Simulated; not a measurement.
## Run report: MoSi₂, single-point calculation

System: MoSi₂ (P6₂22, 9 atoms in the cell).
Method: DFT, PBE, plane waves, PAW, no spin polarisation.

The structure derives from a Materials Project entry. Figures and captions count atoms from 1; the log counts them from 0 in places.

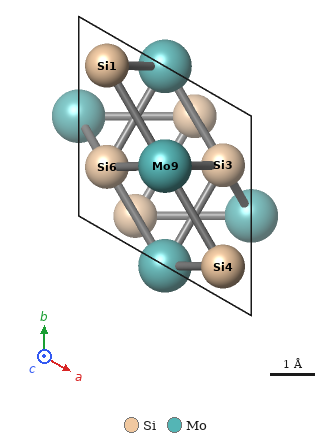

**Figure 1.** The structure as given in the input (ball-and-stick view of the cell of the calculation, along the c axis; atoms are numbered from 1 in the order of the input).

### Input file
```yaml
crystal:
  lattice:
    - [4.6231853372, 0.0, 0.0]
    - [-2.3115926686, 4.0037959484, 0.0]
    - [0.0, 0.0, 6.5840544748]
  atoms:
    - { symbol: Si, position: [0.1640970045, 0.8359029955, 0.8333333333] }
    - { symbol: Si, position: [0.3281940091, 0.1640970045, 0.1666666667] }
    - { symbol: Si, position: [0.8359029955, 0.6718059909, 0.5] }
    - { symbol: Si, position: [0.8359029955, 0.1640970045, 0.8333333333] }
    - { symbol: Si, position: [0.6718059909, 0.8359029955, 0.1666666667] }
    - { symbol: Si, position: [0.1640970045, 0.3281940091, 0.5] }
    - { symbol: Mo, position: [0.5, 0.0, 0.5] }
    - { symbol: Mo, position: [0.0, 0.5, 0.1666666667] }
    - { symbol: Mo, position: [0.5, 0.5, 0.8333333333] }
basis:
  ecutwfc: 420
kpoints:
  mp_grid: { grid: [6, 6, 2] }
  band_path:
    path:
      - [[0.0, 0.0, 0.0], [0.5, 0.0, 0.0], [0.33333333, 0.33333333, 0.0], [0.0, 0.0, 0.0], [0.0, 0.0, 0.5], [0.5, 0.0, 0.5], [0.33333333, 0.33333333, 0.5], [0.0, 0.0, 0.5]]
      - [[0.5, 0.0, 0.5], [0.5, 0.0, 0.0]]
      - [[0.33333333, 0.33333333, 0.5], [0.33333333, 0.33333333, 0.0]]
    npoints: 14
hamiltonian:
  xc: pbe
scf:
  occupations: { method: gaussian, width: 0.1 }
  n_extra_bands: 22
output:
  forces: true
  stress: true
  eigenvalues: true
  populations: true
  dos: { projected: true, de: 0.02, nscf_kmesh: { grid: [9, 9, 3] } }
  bader: true
  write_density: true
  write_potential: true
  elf: true
  volumetric_format: npy
```

Run as:
```bash
dft run input.yaml --threads 1 --pin off --max-ram 2560MiB --backend cpu --events-out ev --progress --plain --runs-dir out
```

### Output
```
scf.n_extra_bands = 22 over 33 filled bands (N_el = 66.0): the run solves 55 bands
Engine: dft, x86_64-unknown-linux-gnu
Pseudopotentials: kind: paw
Pseudopotential: Si, paw, valence charge 4, recommended cutoff 420 eV (normal), Si.paw
Pseudopotential: Mo, paw, valence charge 14, recommended cutoff 420 eV (normal), Mo.paw
Functional definition: PBE
  parameter kappa = 0.804
  parameter beta = 0.06672455060314922
  exchange = pbe_x(kappa = kappa, mu = beta*pi^2/3)
  correlation = pbe_c(beta = beta)
Crystal: 9 atoms, lattice volume = 121.873 Å³
Basis set: ecut = 420 eV, 2405 PW (Γ), exchange–correlation on 64×64×90 points (8 copies of the dense FFT grid, shifted against one another)
Bands: 55, of which v1, the nominal top of the filled ones, is band 33 counted from 1 (32 counted from 0)
Symmetry: 12 space group operations
Space group: P6222 (ITA 180), of the structure as read, at distance tolerance 5.0e-5 Å
k-points: 14 of 72
Non-local potential: Si, projectors of the file, l = 0: 2, l = 1: 2, l = 2: 2
Non-local potential: Mo, projectors of the file, l = 0: 3, l = 1: 2, l = 2: 2, l = 3: 1
PAW form: soft (Blöchl's): semilocal exchange-correlation on the pseudo side does not see the compensation charge
PAW one-centre angular grid: Si, 110 points (default); XC on 64 Gauss nodes
PAW one-centre angular grid: Mo, 590 points (default); XC on 64 Gauss nodes
Initial density: superposition of atomic densities (neutral atoms: chi_scale 0, normalization atom), corrected by the library's trained network
Initial wavefunctions: pseudopotential atomic-orbital guess
Functional: x = pbe(κ = 0.804, μ = 0.2195149727645171), c = pbe(β = 0.06672455060314922)
SCF iter   1: F=—  HF=-18687.090356 eV  |F-HF|=—  |Δ(HF+E_count)|=         —  Δρ=6.97e-3  dr2=6.27e-2  ethr=1.77e-3  ⟨swp⟩=6.0  Hψ=3373  notcnv=0  defer=36
preconditioner: auto → Kerker (q_TF=auto, 2.463 Å⁻¹)  [metal: Δε(μ)=0.065 eV  Ē_g=9.525 eV  σ=0.100 eV  W_gap=0.36  n_scr=22 (ndim 8)  ℏωp=21.8 eV  f_vac=0.000  D(μ)=0.84/eV (n_scr^D=2)]
SCF iter   2: F=—  HF=-18687.086899 eV  |F-HF|=—  |Δ(HF+E_count)|=   3.46e-3  Δρ=3.73e-3  dr2=1.62e-2  ethr=9.50e-5  ⟨swp⟩=1.0  Hψ=896  notcnv=0  defer=46
SCF iter   3: F=—  HF=-18687.085563 eV  |F-HF|=—  |Δ(HF+E_count)|=   1.34e-3  Δρ=5.08e-4  dr2=5.20e-4  ethr=2.45e-5  ⟨swp⟩=2.0  Hψ=712  notcnv=0  defer=46
SCF iter   4: F=—  HF=-18687.085476 eV  |F-HF|=—  |Δ(HF+E_count)|=   8.73e-5  Δρ=1.09e-4  dr2=1.50e-5  ethr=7.88e-7  ⟨swp⟩=2.0  Hψ=765  notcnv=0  defer=46
SCF iter   5: F=—  HF=-18687.085470 eV  |F-HF|=—  |Δ(HF+E_count)|=   5.96e-6  Δρ=1.48e-5  dr2=4.69e-7  ethr=2.27e-8  ⟨swp⟩=2.1  Hψ=832  notcnv=0  defer=46
SCF iter   6: F=-18687.085470 eV  HF=-18687.085470 eV  |F-HF|=7.73e-9  |Δ(HF+E_count)|=   6.56e-8  Δρ=2.71e-6  dr2=1.31e-8  ethr=1.52e-10  ⟨swp⟩=13.1  Hψ=5030  notcnv=0
SCF 1 converged in 6 iterations: F = -18687.085470 eV  dr2 = 1.31e-8
  greatest PAW one-centre occupation: 0.998 electrons in one spin orbital (limit 2), on the Mo atom at site 8 (counted from 0), in its partial waves of l = 0
NSCF: frozen V_eff on 129 k-points
NSCF: frozen V_eff on 24 k-points
SCF converged after 6 iterations
Free energy (F): -18687.085470 eV
Harris-Foulkes:  -18687.085470 eV  (|F-HF|=7.73e-9)
Internal energy: -18687.081050 eV  (E = F + TS)
E sigma→0 (E₀):  -18687.083260 eV
Entropy (-TS):   -0.004421 eV (-0.491 meV/atom)
Fermi energy:    16.386619 eV
--- Per-component energies (eV) ---
  E_band       = -145.859238
  E_kinetic    = 1592.598245
  E_local      = -3462.780331  (includes V_loc(G=0)·N_el)
  E_nonlocal   = 578.417919
  E_hartree    = 1289.110333
  E_xc         = -894.491664
  E_vxc        = -985.234098  (∫ρ·V_xc dr)
  E_paw        = -12680.488774  (= ΣΔE_a)
  E_vpaw       = -447.076864  (= ΣTr[D̂ρ^β])
  E_aug_tail   = 0.000172  (compensation charges beyond the density's cutoff)
  E_ewald      = -5109.446948
  E_smearing   = -0.004421  (= −TS)
  E_closure    = 0.000000  (closes the sum)
  Σ components = -18687.085470   (vs F -18687.085470, Δ=0.00e0)
--- Forces (eV/Å), atoms counted from 1 ---
  atom   1  Si     0.00001506    -0.00000869     0.00000000
  atom   2  Si     0.00001506     0.00000869    -0.00000000
  atom   3  Si     0.00000000    -0.00001739    -0.00000000
  atom   4  Si    -0.00001506     0.00000869    -0.00000000
  atom   5  Si    -0.00001506    -0.00000869     0.00000000
  atom   6  Si     0.00000000     0.00001739     0.00000000
  atom   7  Mo    -0.00000000    -0.00000000    -0.00000000
  atom   8  Mo    -0.00000000     0.00000000    -0.00000000
  atom   9  Mo     0.00000000     0.00000000     0.00000000
  max |Σ_I F_I| component: 3.61e-17 eV/Å
--- Stress (GPa, compression-positive) ---
        0.002151       0.000000       0.000000
       -0.000000       0.002151       0.000000
        0.000000       0.000000      -0.004513
  P = ⅓ Tr σ = -0.0001 GPa (-0.001 kbar)
--- Band table (eV; the first three rows and the last of 14) ---
  k-point 0: bands = ["-44.7999", "-44.7715", "-44.7715", "-19.0280", "-19.0280", "-19.0267", "-19.0206", "-19.0206", "-18.9380", "-18.8762", "-18.8762", "-18.8662", "2.4030", "5.4804", "5.4804", "9.1407", "9.8467", "9.8467", "10.1968", "10.1968", "11.0924", "11.5046", "11.5046", "11.8197", "12.7658", "12.7658", "13.1352", "13.1352", "13.3239", "13.3239", "13.5681", "14.2181", "15.5643", "18.2809", "18.6022", "18.6022", "18.7151", "18.7756", "19.0830", "19.0830", "19.2618", "19.2618", "19.7525", "19.7525", "19.9064", "20.0530", "20.3873", "20.3873", "20.7086", "20.7086", "21.7914", "23.6386", "23.6814", "23.6814", "25.3132"]
  k-point 1: bands = ["-44.7904", "-44.7904", "-44.7621", "-19.0764", "-19.0351", "-19.0067", "-19.0067", "-18.9359", "-18.9359", "-18.9230", "-18.9230", "-18.8380", "3.2885", "3.2885", "7.3963", "9.1195", "9.6893", "9.7377", "9.7377", "10.7004", "10.7004", "11.0316", "11.0316", "11.3321", "12.8159", "12.8159", "12.8460", "12.8867", "13.9934", "13.9934", "14.2121", "15.6746", "15.6746", "18.1222", "18.5443", "18.5443", "18.5939", "18.8230", "18.9236", "18.9236", "18.9909", "18.9909", "19.4197", "19.4546", "19.4546", "19.5411", "20.4062", "20.4808", "20.4808", "21.3294", "23.0212", "23.0212", "23.1536", "23.1536", "25.6180"]
  k-point 2: bands = ["-44.7981", "-44.7731", "-44.7715", "-19.0552", "-19.0396", "-19.0231", "-19.0159", "-18.9997", "-18.9356", "-18.8866", "-18.8795", "-18.8528", "2.6755", "5.6455", "5.6959", "7.9830", "8.8516", "9.6103", "10.0829", "10.8948", "11.5165", "11.5917", "12.2172", "12.3513", "12.4655", "12.8942", "13.0622", "13.2674", "13.2702", "13.3870", "13.6810", "13.9567", "15.4380", "17.4576", "17.7821", "18.0293", "18.0846", "18.3620", "18.5762", "19.0783", "19.1111", "19.4168", "20.0177", "20.3737", "20.3976", "20.8659", "20.9929", "21.6603", "21.6821", "22.0551", "22.4116", "22.7727", "22.9228", "23.8126", "25.8001"]
  k-point 13: bands = ["-44.7899", "-44.7761", "-44.7761", "-19.0687", "-19.0637", "-19.0637", "-18.9810", "-18.9810", "-18.9628", "-18.8758", "-18.8758", "-18.8417", "5.3535", "5.3535", "5.6261", "6.7398", "6.7398", "8.1095", "10.3994", "10.6129", "10.6129", "11.3899", "12.5727", "12.5727", "13.0431", "13.0431", "13.1211", "13.2076", "14.4850", "14.4850", "14.8766", "14.8766", "15.7739", "16.9263", "17.5264", "17.5264", "18.1500", "18.1500", "18.2686", "18.5285", "18.5285", "19.4612", "19.6925", "20.2762", "20.2762", "21.3206", "21.3206", "21.4630", "22.0871", "22.2849", "22.6325", "22.6325", "23.4640", "23.4640", "25.6909"]
--- Löwdin populations: 9 sites ---
  site symbol       q [e]
     0     Si      3.8445
     1     Si      3.8445
     2     Si      3.8445
     3     Si      3.8445
     4     Si      3.8445
     5     Si      3.8445
     6     Mo     14.0912
     7     Mo     14.0912
     8     Mo     14.0912
  spilling = 0.009992 (of n_electrons = 66.000000)
--- Bader charges: 9 sites ---
  site symbol  charge [e]  shift [e]
     0     Si     -0.0820     0.0018
     1     Si     -0.0820     0.0018
     2     Si     -0.0819     0.0018
     3     Si     -0.0820     0.0018
     4     Si     -0.0819     0.0018
     5     Si     -0.0820     0.0018
     6     Mo      0.1640     0.0036
     7     Mo      0.1640     0.0036
     8     Mo      0.1640     0.0036
  estimated error of the sums over rays = 1.0e-3 e
```

### Results in brief

```json
{"quantity": "outcome", "value": "converged"}
{"quantity": "space group (tolerance 0.01 Å)", "value": "P6₂22 (180)"}
{"quantity": "electrons treated", "value": "66"}
{"quantity": "free energy", "value": "−18687.0855 eV"}
{"quantity": "Fermi energy", "value": "16.387 eV"}
{"quantity": "gap on the k-point mesh", "value": "0.05 eV"}
{"quantity": "gap on the band path", "value": "0.05 eV"}
{"quantity": "pressure", "value": "0.00 GPa"}
{"quantity": "largest force (length of the vector)", "value": "under 0.001 eV/Å"}
{"quantity": "hardware", "value": "1 thread of Intel Xeon (Granite Rapids), 96 GiB of memory available, shared host"}
{"quantity": "wall time", "value": "96 s"}
{"quantity": "peak memory", "value": "0.68 GiB"}
```

### Notes

These settings are looser than, or depart from, a standard set-up, so the numbers are not reference values for this system.
